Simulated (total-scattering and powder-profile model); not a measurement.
# Lines and peaks in the powder pattern of FeAs

Westerveldite (FeAs), orthorhombic, space group Pnma (No. 62); a = 5.439 Å, b = 3.373 Å and c = 6.028 Å. The scan is simulated, not measured: kinematic lines for Mo Kα₁ and Kα₂ radiation, an instrument's peak width, crystallites of 100 nm and a microstrain of 0.1 %, a background and counting noise; each point is the mean of two steps.

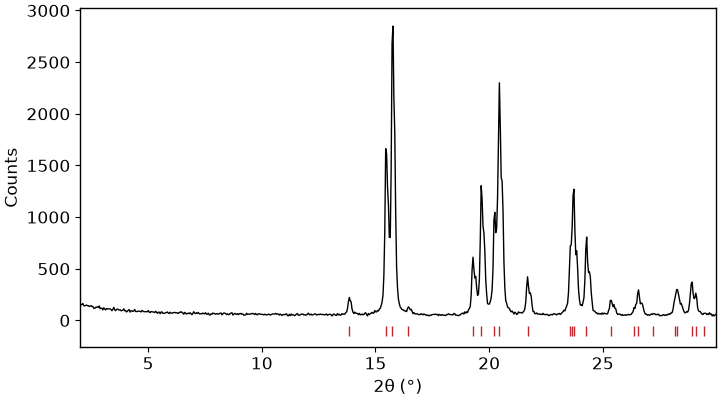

The ticks mark the lines that reach 0.4 % of the strongest. Of the 16 that reach 3 % of the strongest, 14 form maxima of their own and two merge with neighbours. The highest peak, at 15.75°, is (111) with d = 2.589 Å. Kα₂ sets a second peak of half the height beside each line, 0.18° higher for (122) at 28.9°, where the two part.
